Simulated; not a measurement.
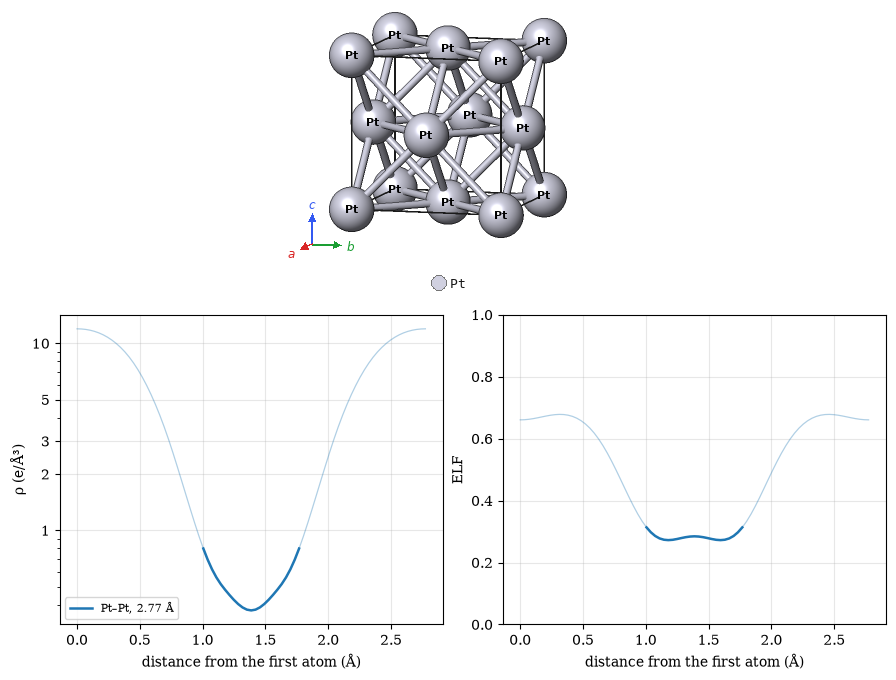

*Pt. Valence pseudo-density and ELF along straight lines between neighbouring atoms. Thin, pale parts lie inside the atomic spheres. The structure is drawn too.*

Space group Fm-3m; computed pressure about 10 GPa in this cell; spin-polarised.

Theory: DFT, PBE, PAW with the program's default frozen-core files, scalar-relativistic.

In a PAW calculation such maps are meaningful between the atoms, not at the nuclei.

Question: What can be read from the curves?

Answer: Pt–Pt (2.77 Å): ρ at the midpoint is about 0.37 e/Å³; the ELF is about 0.30 at the midpoint (no shared electron pair shows on this line).

The run behind this took 4 s (wall time) on one thread of Arm Neoverse V1, with a peak memory of 0.28 GiB. The host was shared with other jobs. The program was a development build.
